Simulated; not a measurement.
# ZnS (charge −1): single-point calculation

- system: ZnS (32 atoms in the cell, total charge −1)
- method: DFT, PBE, plane waves, PAW, no spin polarisation (unnamed code)

The structure derives from a Materials Project entry.

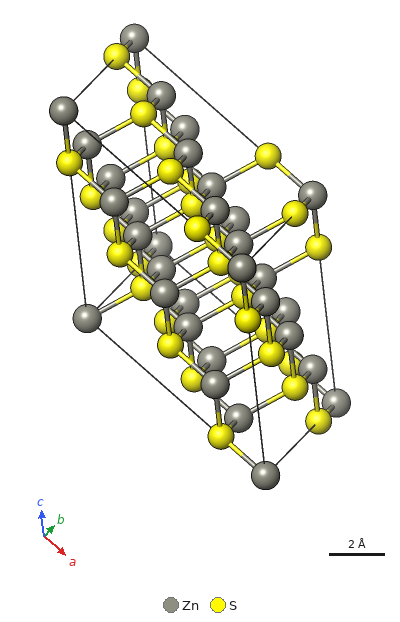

Figure 1. The structure (ball-and-stick view of the cell of the calculation, seen slightly off an axis). Near neighbours in the crystal (not all of them lie inside the picture): Zn has 4 S at 2.36 Å; S has 4 Zn at 2.36 Å.

**Results in brief**

| quantity | value |
| --- | --- |
| outcome | converged |
| space group (tolerance 0.01 Å) | F-43m (216) |
| electrons treated | 289 |
| free energy | −67528.2446 eV |
| Fermi energy | 9.360 eV |
| gap on the k-point mesh | none (metallic) |
| pressure | 1.35 GPa |
| largest force (length of the vector) | under 0.001 eV/Å |
| hardware | 8 threads of Arm Neoverse V1, 24 GiB of memory available, shared host |
| wall time | 25 s (CPU time 3.2 min) |
| peak memory | 6 GiB |

Settings chosen away from the usual ones: hamiltonian.pseudopotentials set to {"kind": "paw", "source": "jth"}; total_charge set to -1; basis.ecutwfc removed. The cell holds an odd number of electrons but the run has no spin polarisation, so it comes out as a metal.

**The input**
```yaml
crystal:
  lattice:
    - [5.4423574058, 5.4423574058, -5.4423574058]
    - [-5.4423574058, -5.4423574058, -5.4423574058]
    - [-5.4423574058, 5.4423574058, 5.4423574058]
  atoms:
    - { symbol: Zn, position: [0.25, 0.5, 0.25] }
    - { symbol: Zn, position: [0.5, 0.25, 0.25] }
    - { symbol: Zn, position: [0.75, 0.0, 0.25] }
    - { symbol: Zn, position: [0.75, 0.5, 0.75] }
    - { symbol: Zn, position: [0.0, 0.5, 0.5] }
    - { symbol: Zn, position: [0.25, 0.25, 0.5] }
    - { symbol: Zn, position: [0.5, 0.0, 0.5] }
    - { symbol: Zn, position: [0.75, 0.75, 0.5] }
    - { symbol: Zn, position: [1.0, 0.75, 0.25] }
    - { symbol: Zn, position: [0.5, 0.5, 0.0] }
    - { symbol: Zn, position: [0.75, 0.25, 0.0] }
    - { symbol: Zn, position: [0.0, 0.25, 0.75] }
    - { symbol: Zn, position: [0.25, 1.0, 0.75] }
    - { symbol: Zn, position: [0.5, 0.75, 0.75] }
    - { symbol: Zn, position: [0.0, 0.0, 0.0] }
    - { symbol: Zn, position: [0.25, 0.75, 0.0] }
    - { symbol: S, position: [0.25, 0.5, 0.0] }
    - { symbol: S, position: [0.5, 0.25, 0.0] }
    - { symbol: S, position: [0.75, 0.0, 0.0] }
    - { symbol: S, position: [0.75, 0.5, 0.5] }
    - { symbol: S, position: [0.0, 0.5, 0.25] }
    - { symbol: S, position: [0.25, 0.25, 0.25] }
    - { symbol: S, position: [0.5, 0.0, 0.25] }
    - { symbol: S, position: [0.75, 0.75, 0.25] }
    - { symbol: S, position: [0.0, 0.75, 0.0] }
    - { symbol: S, position: [0.5, 0.5, 0.75] }
    - { symbol: S, position: [0.75, 0.25, 0.75] }
    - { symbol: S, position: [0.0, 0.25, 0.5] }
    - { symbol: S, position: [0.25, 0.0, 0.5] }
    - { symbol: S, position: [0.5, 0.75, 0.5] }
    - { symbol: S, position: [0.0, 0.0, 0.75] }
    - { symbol: S, position: [0.25, 0.75, 0.75] }
basis:
  xc_grid: 2
kpoints:
  mp_grid: { grid: [2, 2, 2], shift: [0.5, 0.5, 0.5] }
hamiltonian:
  xc: pbe
  pseudopotentials: { kind: paw, source: jth }
scf:
  occupations: { method: gaussian, width: 0.02 }
output:
  forces: true
  eigenvalues: true
  stress: true
total_charge: -1
```

Run as:
```bash
dft run input.yaml --threads 8 --pin off --max-ram 16384MiB --backend cpu --events-out ev --progress --plain --runs-dir out
```

**What the program printed**
```
Warning: [file] the checks of this Zn dataset prove no rule for summing its radial tables, as where they were carried onto another mesh than they were made on, and Gregory's rule is taken, under which a leading mesh point left out moves its sums only by what lay on the interval it spanned. That does not make them correct, and they differ from Quantum ESPRESSO's on this file; a re-export a fraction of a mesh step off can move them. hamiltonian.pseudopotentials.radial_quadrature: simpson_from_first_knot sums it by `pw.x`'s rule; on a PAW file no value gives `pw.x`'s numbers. What more to know: hamiltonian.pseudopotentials.radial_quadrature, in the input reference
Warning: [file] the checks of this S dataset prove no rule for summing its radial tables, as where they were carried onto another mesh than they were made on, and Gregory's rule is taken, under which a leading mesh point left out moves its sums only by what lay on the interval it spanned. That does not make them correct, and they differ from Quantum ESPRESSO's on this file; a re-export a fraction of a mesh step off can move them. hamiltonian.pseudopotentials.radial_quadrature: simpson_from_first_knot sums it by `pw.x`'s rule; on a PAW file no value gives `pw.x`'s numbers. What more to know: hamiltonian.pseudopotentials.radial_quadrature, in the input reference
Engine: dft, aarch64-unknown-linux-gnu
Pseudopotentials: kind: paw
Pseudopotential: Zn, paw, valence charge 12, recommended cutoff 1080 eV (normal), Zn.paw
Pseudopotential: S, paw, valence charge 6, recommended cutoff 780 eV (normal), S.paw
Functional definition: PBE
  parameter kappa = 0.804
  parameter beta = 0.06672455060314922
  exchange = pbe_x(kappa = kappa, mu = beta*pi^2/3)
  correlation = pbe_c(beta = beta)
Crystal: 32 atoms, lattice volume = 644.794 Å³
Basis set: ecut = 1080 eV, 52037 PW (Γ), exchange–correlation on 250×250×250 points (8 copies of the dense FFT grid, shifted against one another)
Bands: 177, of which v1, the nominal top of the filled ones, is band 145 counted from 1 (144 counted from 0)
Symmetry: 384 space group operations
Space group: F-43m (ITA 216), of the structure as read, at distance tolerance 8.6e-5 Å
k-points: 2 of 8 (time reversal used)
Non-local potential: Zn, projectors of the file, l = 0: 2, l = 1: 2, l = 2: 2
Non-local potential: S, projectors of the file, l = 0: 2, l = 1: 2
PAW form: soft (Blöchl's): semilocal exchange-correlation on the pseudo side does not see the compensation charge
PAW one-centre angular grid: Zn, 590 points (default); XC on 64 Gauss nodes
PAW one-centre angular grid: S, 110 points (default); XC on 64 Gauss nodes
Initial density: superposition of atomic densities (chi_scale 0.1, normalization cell, long waves kept (reshape's long-wave potential 0.00 eV rms))
Initial wavefunctions: pseudopotential atomic-orbital guess
Functional: x = pbe(κ = 0.804, μ = 0.2195149727645171), c = pbe(β = 0.06672455060314922)
SCF iter   1: F=—  HF=-67529.739244 eV  |F-HF|=—  |Δ(HF+E_count)|=         —  Δρ=4.51e-2  dr2=4.82e0  ethr=3.10e-3  ⟨swp⟩=14.5  Hψ=2822  notcnv=0  defer=2
preconditioner: auto → Resta (q_TF=auto, 2.387 Å⁻¹)  ε∞=6.3  [insulator: Δε(μ)=0.215 eV  Ē_g=10.829 eV  σ=0.020 eV  W_gap=0.67  n_scr=140 (ndim 8)  ℏωp=24.9 eV  f_vac=0.002  D(μ)=38.57/eV (n_scr^D=380)  ε∞_Penn≈6.3]
SCF iter   2: F=—  HF=-67528.663300 eV  |F-HF|=—  |Δ(HF+E_count)|=    1.08e0  Δρ=2.45e-2  dr2=1.53e0  ethr=1.67e-3  ⟨swp⟩=4.0  Hψ=690  notcnv=0  defer=53
SCF iter   3: F=—  HF=-67528.412649 eV  |F-HF|=—  |Δ(HF+E_count)|=   2.51e-1  Δρ=1.05e-2  dr2=4.60e-1  ethr=5.29e-4  ⟨swp⟩=3.0  Hψ=582  notcnv=0  defer=53
SCF iter   4: F=—  HF=-67528.226777 eV  |F-HF|=—  |Δ(HF+E_count)|=   1.86e-1  Δρ=1.89e-3  dr2=1.82e-2  ethr=1.59e-4  ⟨swp⟩=4.0  Hψ=649  notcnv=0  defer=53
SCF iter   5: F=—  HF=-67528.242950 eV  |F-HF|=—  |Δ(HF+E_count)|=   1.62e-2  Δρ=5.13e-4  dr2=1.25e-3  ethr=6.30e-6  ⟨swp⟩=3.0  Hψ=618  notcnv=0  defer=35
automatic band count: iteration 5 solves 168 bands in place of 177: the levels show a gap, and the empty bands left out lie too high to hold charge; the band table lists the bands solved (type scf.n_extra_bands for more)
SCF iter   6: F=—  HF=-67528.244532 eV  |F-HF|=—  |Δ(HF+E_count)|=   1.58e-3  Δρ=1.76e-4  dr2=1.25e-4  ethr=4.32e-7  ⟨swp⟩=3.5  Hψ=749  notcnv=0  defer=35
SCF iter   7: F=—  HF=-67528.244781 eV  |F-HF|=—  |Δ(HF+E_count)|=   2.49e-4  Δρ=3.68e-5  dr2=6.45e-6  ethr=4.32e-8  ⟨swp⟩=3.5  Hψ=627  notcnv=0  defer=35
SCF iter   8: F=—  HF=-67528.244627 eV  |F-HF|=—  |Δ(HF+E_count)|=   1.54e-4  Δρ=5.74e-6  dr2=1.64e-7  ethr=2.23e-9  ⟨swp⟩=4.5  Hψ=868  notcnv=0  defer=35
SCF iter   9: F=-67528.244628 eV  HF=-67528.244628 eV  |F-HF|=2.38e-8  |Δ(HF+E_count)|=   7.37e-7  Δρ=1.36e-6  dr2=1.37e-8  ethr=3.46e-11  ⟨swp⟩=21.5  Hψ=2647  notcnv=0
SCF 1 converged in 9 iterations: F = -67528.244628 eV  dr2 = 1.37e-8
  greatest PAW one-centre occupation: 0.973 electrons in one spin orbital (limit 2), on the Zn atom at site 15 (counted from 0), in its partial waves of l = 2
```

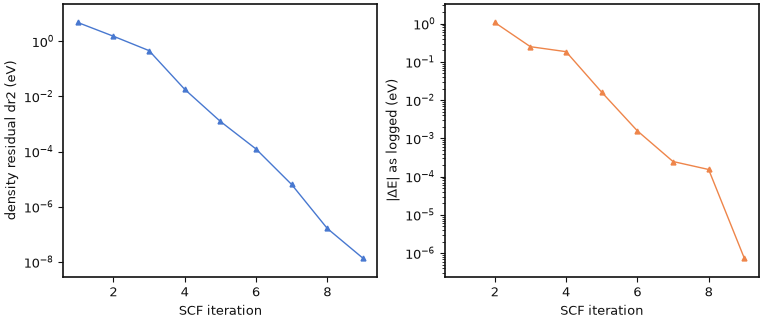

Figure 2. Convergence of the self-consistent field: density residual dr2 and size of the energy change against the SCF iteration. The residual falls at every step.

```
SCF converged after 9 iterations
Free energy (F): -67528.244628 eV
Harris-Foulkes:  -67528.244628 eV  (|F-HF|=2.38e-8)
Internal energy: -67528.236915 eV  (E = F + TS)
E sigma→0 (E₀):  -67528.240771 eV
Entropy (-TS):   -0.007713 eV (-0.241 meV/atom)
Fermi energy:    9.359815 eV
--- Per-component energies (eV) ---
  E_band       = 227.224576
  E_kinetic    = 4808.996820
  E_local      = -32312.938194  (includes V_loc(G=0)·N_el)
  E_nonlocal   = 8540.862173
  E_hartree    = 9320.243408
  E_xc         = -2376.977079
  E_vxc        = -2587.535442  (∫ρ·V_xc dr)
  E_paw        = -35595.696631  (= ΣΔE_a)
  E_vpaw       = 3137.356394  (= ΣTr[D̂ρ^β])
  E_aug_tail   = 0.001424  (compensation charges beyond the density's cutoff)
  E_ewald      = -19912.728836
  E_smearing   = -0.007713  (= −TS)
  E_closure    = 0.000000  (closes the sum)
  E_deformation_potential = -12.256825  (in the stress; not in F)
  Σ components = -67528.244628   (vs F -67528.244628, Δ=0.00e0)
--- Forces (eV/Å), atoms counted from 1 ---
  atom   1  Zn    -0.00000000     0.00000000     0.00000000
  atom   2  Zn    -0.00000000     0.00000000    -0.00000000
  atom   3  Zn    -0.00000000     0.00000000     0.00000000
  atom   4  Zn    -0.00000000     0.00000000     0.00000000
  atom   5  Zn    -0.00000000     0.00000000    -0.00000000
  atom   6  Zn    -0.00000000     0.00000000     0.00000000
  atom   7  Zn    -0.00000000    -0.00000000    -0.00000000
  atom   8  Zn    -0.00000000     0.00000000    -0.00000000
  atom   9  Zn    -0.00000000     0.00000000    -0.00000000
  atom  10  Zn    -0.00000000     0.00000000    -0.00000000
  atom  11  Zn    -0.00000000     0.00000000    -0.00000000
  atom  12  Zn    -0.00000000     0.00000000    -0.00000000
  atom  13  Zn    -0.00000000     0.00000000     0.00000000
  atom  14  Zn    -0.00000000    -0.00000000    -0.00000000
  atom  15  Zn    -0.00000000     0.00000000     0.00000000
  atom  16  Zn    -0.00000000     0.00000000    -0.00000000
  atom  17  S      0.00000000     0.00000000     0.00000000
  atom  18  S      0.00000000     0.00000000    -0.00000000
  atom  19  S      0.00000000     0.00000000     0.00000000
  atom  20  S     -0.00000000     0.00000000    -0.00000000
  atom  21  S     -0.00000000     0.00000000     0.00000000
  atom  22  S      0.00000000     0.00000000     0.00000000
  atom  23  S      0.00000000     0.00000000    -0.00000000
  atom  24  S      0.00000000    -0.00000000     0.00000000
  atom  25  S      0.00000000     0.00000000     0.00000000
  atom  26  S      0.00000000     0.00000000     0.00000000
  atom  27  S      0.00000000     0.00000000     0.00000000
  atom  28  S      0.00000000     0.00000000     0.00000000
  atom  29  S      0.00000000     0.00000000     0.00000000
  atom  30  S      0.00000000    -0.00000000    -0.00000000
  atom  31  S     -0.00000000     0.00000000    -0.00000000
  atom  32  S      0.00000000    -0.00000000     0.00000000
  max |Σ_I F_I| component: 5.62e-23 eV/Å
--- Stress (GPa, compression-positive) ---
        1.352453       0.000000       0.000000
       -0.000000       1.352453       0.000000
        0.000000      -0.000000       1.352453
  P = ⅓ Tr σ = 1.3525 GPa (13.525 kbar)
--- Band table (eV) ---
  k-point 0: bands = ["-6.3994", "-6.3994", "-6.3994", "-6.3994", "-5.7731", "-5.7731", "-5.7731", "-5.7731", "-5.7731", "-5.7731", "-5.7731", "-5.7731", "-5.7731", "-5.7731", "-5.7731", "-5.7731", "-0.0104", "-0.0104", "-0.0104", "-0.0104", "0.0025", "0.0025", "0.0025", "0.0025", "0.0025", "0.0025", "0.0025", "0.0025", "0.0225", "0.0225", "0.0225", "0.0225", "0.0225", "0.0225", "0.0225", "0.0225", "0.0225", "0.0225", "0.0225", "0.0225", "0.1549", "0.1549", "0.1549", "0.1549", "0.1549", "0.1549", "0.1549", "0.1549", "0.1549", "0.1549", "0.1549", "0.1549", "0.2652", "0.2652", "0.2652", "0.2652", "0.2652", "0.2652", "0.2652", "0.2652", "0.2652", "0.2652", "0.2652", "0.2652", "0.4136", "0.4136", "0.4136", "0.4136", "0.4136", "0.4136", "0.4136", "0.4136", "0.4535", "0.4535", "0.4535", "0.4535", "0.4535", "0.4535", "0.4535", "0.4535", "0.4535", "0.4535", "0.4535", "0.4535", "0.5739", "0.5739", "0.5739", "0.5739", "0.5739", "0.5739", "0.5739", "0.5739", "0.5739", "0.5739", "0.5739", "0.5739", "1.7979", "1.7979", "1.7979", "1.7979", "1.7979", "1.7979", "1.7979", "1.7979", "1.7979", "1.7979", "1.7979", "1.7979", "3.3998", "3.3998", "3.3998", "3.3998", "3.8593", "3.8593", "3.8593", "3.8593", "3.8593", "3.8593", "3.8593", "3.8593", "3.8593", "3.8593", "3.8593", "3.8593", "4.6497", "4.6497", "4.6497", "4.6497", "4.6497", "4.6497", "4.6497", "4.6497", "4.6497", "4.6497", "4.6497", "4.6497", "5.7430", "5.7430", "5.7430", "5.7430", "5.7430", "5.7430", "5.7430", "5.7430", "9.5637", "9.5637", "9.5637", "9.5637", "10.4706", "10.4706", "10.4706", "10.4706", "10.4706", "10.4706", "10.4706", "10.4706", "10.4706", "10.4706", "10.4706", "10.4706", "12.0823", "12.0823", "12.0823", "12.0823", "12.0823", "12.0823", "12.0823", "12.0823"]
  k-point 1: bands = ["-6.6567", "-6.1684", "-6.1684", "-6.1684", "-6.1684", "-5.9247", "-5.9247", "-5.9247", "-5.9247", "-5.8163", "-5.7030", "-5.7030", "-5.7030", "-5.7030", "-5.6086", "-5.6086", "-0.0908", "-0.0795", "-0.0343", "-0.0343", "-0.0343", "-0.0343", "-0.0242", "-0.0242", "-0.0049", "-0.0049", "0.0512", "0.0512", "0.0512", "0.0512", "0.0655", "0.0655", "0.0655", "0.0655", "0.0672", "0.0672", "0.0672", "0.0672", "0.0690", "0.0690", "0.0690", "0.0690", "0.0925", "0.0925", "0.0925", "0.0925", "0.1465", "0.1465", "0.1465", "0.1465", "0.2046", "0.2046", "0.2321", "0.2321", "0.2848", "0.2848", "0.3237", "0.3237", "0.3237", "0.3237", "0.3535", "0.3535", "0.3535", "0.3535", "0.3915", "0.3915", "0.3915", "0.3915", "0.3965", "0.4082", "0.4082", "0.4082", "0.4082", "0.4208", "0.4208", "0.4208", "0.4208", "0.4225", "0.4483", "0.4483", "0.4483", "0.4483", "0.4487", "0.4570", "0.4570", "0.4730", "0.4825", "0.4825", "0.4825", "0.4825", "0.6447", "0.6447", "0.6447", "0.6447", "0.7080", "0.7080", "1.6089", "1.6089", "1.6089", "1.6089", "1.7033", "1.7033", "1.7972", "1.7972", "1.7972", "1.7972", "2.3654", "3.0926", "3.0926", "3.0926", "3.0926", "3.2844", "3.2844", "3.2844", "3.2844", "3.7755", "3.7755", "3.7866", "3.7866", "4.3101", "4.3101", "4.4979", "4.4979", "4.4979", "4.4979", "4.5418", "4.5418", "4.5418", "4.5418", "4.6275", "4.6275", "4.6275", "4.6275", "5.1225", "5.3221", "5.3221", "5.3221", "5.3221", "5.3387", "5.3387", "5.3387", "5.3387", "5.8014", "5.8014", "9.3537", "9.8784", "10.1651", "10.1651", "10.1651", "10.1651", "10.4371", "10.4371", "10.4706", "10.8221", "10.8221", "10.8221", "10.8221", "10.9846", "10.9846", "11.3315", "11.3315", "11.3315", "11.3315", "11.5541", "11.5541", "11.5541", "11.5541", "11.8426"]
```
